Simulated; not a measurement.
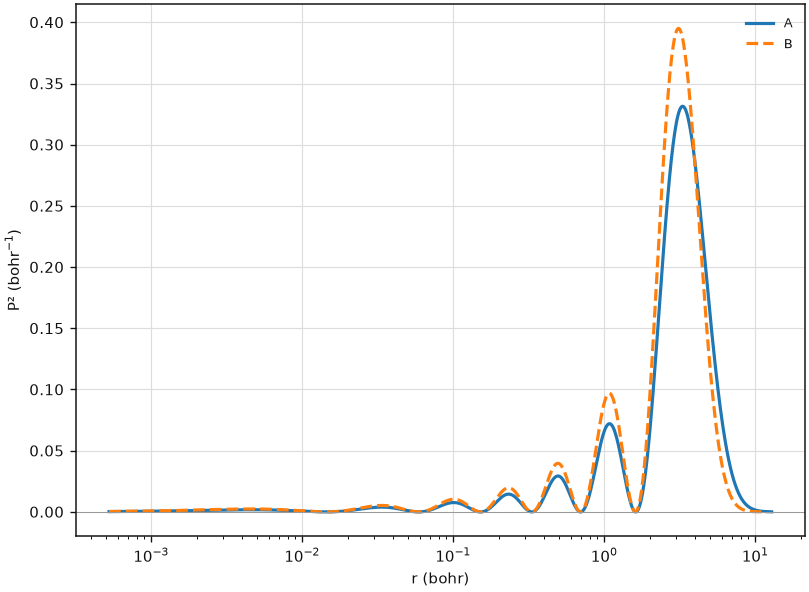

Two charge states of curium were computed: Cm in [Rn] 5f7 6d1 7s2 (high spin); Cm⁺ in [Rn] 5f7 7s2 (high spin). Level of theory: scalar-relativistic Kohn-Sham, LDA (Slater exchange, Perdew-Zunger correlation), spin-polarised, spherical densities, point nucleus. Computed with the in-house radial solver.

The plot shows P² of the 7s down orbital in both runs (large components where relativistic).

> Which curve belongs to which run?

A is Cm in [Rn] 5f7 6d1 7s2 (high spin) (⟨r⟩ = 3.92 bohr, eigenvalue −4.26 eV); B is Cm⁺ in [Rn] 5f7 7s2 (high spin) (⟨r⟩ = 3.50 bohr, eigenvalue −10.5 eV). Fewer electrons screen less, so the orbital shrinks.

Timing: of two timed runs behind this, the shorter took 0.32 s of wall time and the longer 0.33 s, on one thread (processor not recorded).
